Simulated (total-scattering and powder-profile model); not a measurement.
# Pair distribution function of In₃Ru

In₃Ru (space group P4₂/mnm, No. 136); a = 7.029 Å and c = 7.314 Å (computed by DFT). The reduced pair distribution function G(r) below was computed from this structure for neutrons, with data up to Q = 25 Å⁻¹.

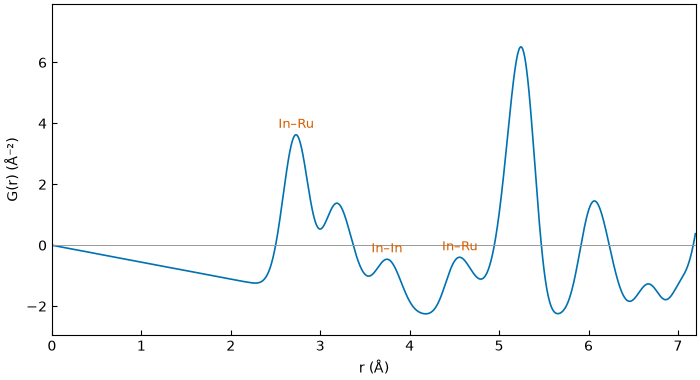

In–Ru pairs make the first peak, at 2.73 Å. In the structure In has on average 2.7 Ru neighbours at 2.66 to 2.79 Å. Next come In–In pairs at 3.09 to 3.28 Å and Ru–Ru pairs at 3.10 Å. Below the first distance there are no pairs, so G(r) falls along −4πρ₀r, here with ρ₀ = 0.044 atoms/Å³.

```
 pair  distance (Å)  neighbours per first atom
In–Ru  2.66 to 2.79                        2.7
In–In  3.09 to 3.28                          6
Ru–Ru          3.10                          1
In–In          3.46                        0.7
In–In  3.66 to 3.85                          4
In–Ru          4.52                        1.3
In–In          4.64                        0.7
```
